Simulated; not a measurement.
# Which axis? Three views of EuCo₂Ge₂

EuCo₂Ge₂ in the tetragonal space group I4/mmm, a = 3.999 Å and c = 10.469 Å. Cell and atoms were relaxed with PBE.

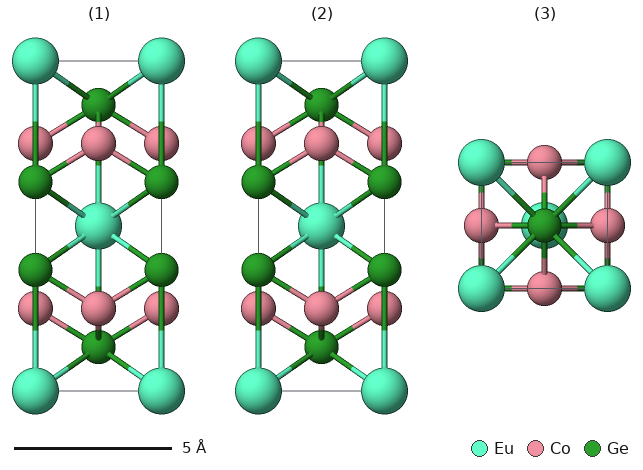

## Read from the plot

1. Which panel looks down c?

## Answers

1. Panel (3). Down c the outline of a tetragonal cell is a square, 4.00 Å on a side. The other two show rectangles of 4.00 by 10.47 Å.

Atoms that lie behind one another merge in such a view: the 27 balls drawn show at 17 places down a, 17 places down b and 9 places down c.

Run time: 36 s on 4 threads of AMD EPYC 9R45 (Zen 5), shared host (cell relaxation, PBE, spin-polarised, EuCo2Ge2, 5 atoms, k-mesh 10×10×10, cutoff 420 eV).
